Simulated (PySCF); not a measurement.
# M06-2X/STO-3G run of CH2O (formaldehyde)

Aim: the energy change on altering one bond length of CH2O (formaldehyde) at M06-2X/STO-3G, from 2 runs. Input form: a Python script.

The calculation is run with PySCF 2.14.0.

**What was measured.**

NIST CCCBDB quotes, for the gas: dipole moment 2.33 D.

How close the calculation comes is told at the end.

## 1. The system as given

The species is CH2O (4 atoms), typed as a singlet with charge 0. SMILES: `C=O`. Geometry: relaxed at PBE0-D4/def2-TZVP.

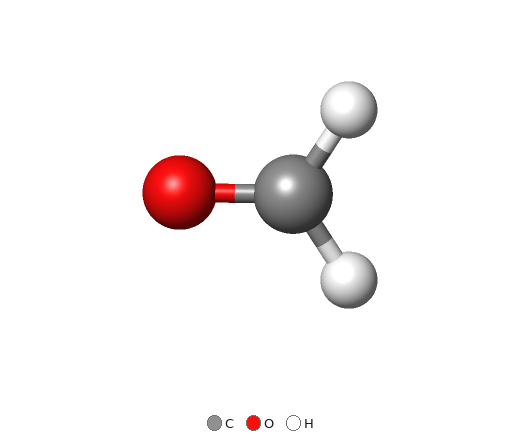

The structure, seen from a chosen angle (carbon grey, oxygen red, hydrogen white).

## 2. The energy at M06-2X/STO-3G

Contents of input.xyz:

```xyz
4

C     -0.002800    -0.002200    -0.003300
O      0.692000     0.544400     0.801300
H     -0.544800     0.559700    -0.790500
H     -0.144300    -1.101900    -0.007500
```

Contents of run.py:

```python
from pyscf import gto, dft

mol = gto.M(
    atom='input.xyz',
    verbose=3,
    spin=0,
    basis='sto-3g',
    max_memory=1860,
)

calc0 = dft.RKS(mol)
calc0.xc = 'm06-2x'
calc0.conv_tol = 1e-10
calc0.grids.level = 5
calc0.kernel()
if not calc0.converged:
    calc0 = calc0.newton().run(calc0.mo_coeff, calc0.mo_occ)

etot = calc0.e_tot
print('E(%s) = %.9f' % ('M06-2X', etot))
```

Launch:

```console
OMP_NUM_THREADS=1 python run.py
```

Standard output:

```text
converged SCF energy = -112.949930628703
E(M06-2X) = -112.949930629
```

Wall time 2 s (1 thread of Intel Xeon Platinum 8488C (Sapphire Rapids), shared host); peak memory 0.17 GiB.

## 3. The distorted shape, same level

Contents of mol.xyz:

```xyz
4
CH2O
C      0.972793    -1.013613     1.413650
O      1.667593    -0.467013     2.218250
H     -0.544800     0.559700    -0.790500
H      0.831293    -2.113313     1.409450
```

Contents of job.py:

```python
from pyscf import gto, dft

molecule = gto.M(
    atom='mol.xyz',
    charge=0,
    verbose=3,
    max_memory=1860,
    basis='sto-3g',
)

calc0 = dft.RKS(molecule, xc='m06-2x')
calc0.conv_tol = 1e-10
calc0.grids.level = 5
calc0.kernel()
if not calc0.converged:
    calc0 = calc0.newton().run(calc0.mo_coeff, calc0.mo_occ)

etot = calc0.e_tot
print(f'total energy: {etot:.8f} hartree')
```

Launch:

```console
OMP_NUM_THREADS=1 python job.py
```

Standard output:

```text
converged SCF energy = -112.660159720561
total energy: -112.66015972 hartree
```

Run time: 3.3 s. Hardware: 1 thread of Intel Xeon Platinum 8488C (Sapphire Rapids), shared host; peak memory 0.17 GiB.

## 4. What came out

At M06-2X/STO-3G:

| quantity | value |
| --- | --- |
| first shape: total energy | -112.94993 Eh |
| first shape: dipole moment | 1.33 D |
| first shape: HOMO energy | -6.57 eV |
| first shape: LUMO energy | 3.80 eV |
| first shape: HOMO–LUMO gap | 10.37 eV |
| distorted shape: total energy | -112.66016 Eh |
| distorted shape: dipole moment | 1.92 D |
| distorted shape: HOMO energy | -3.41 eV |
| distorted shape: LUMO energy | -0.26 eV |
| distorted shape: HOMO–LUMO gap | 3.15 eV |
| energy change with the C1–H3 bond stretched from 1.109 to 3.104 Å | 7.885 eV |

What this shows: One bond (distorted shape) is far stretched, which a spin-restricted single reference describes badly; a broken-symmetry solution may lie lower. With the C1–H3 bond stretched from 1.109 to 3.104 Å the energy rises by 7.89 eV (761 kJ/mol). The first shape isn't relaxed at this level, so the change isn't measured from a minimum. A restricted reference can't describe the breaking bond well at this length. The measured dipole moment is 2.33 D (NIST CCCBDB); the computed value is 1.00 D (43 %) too low.
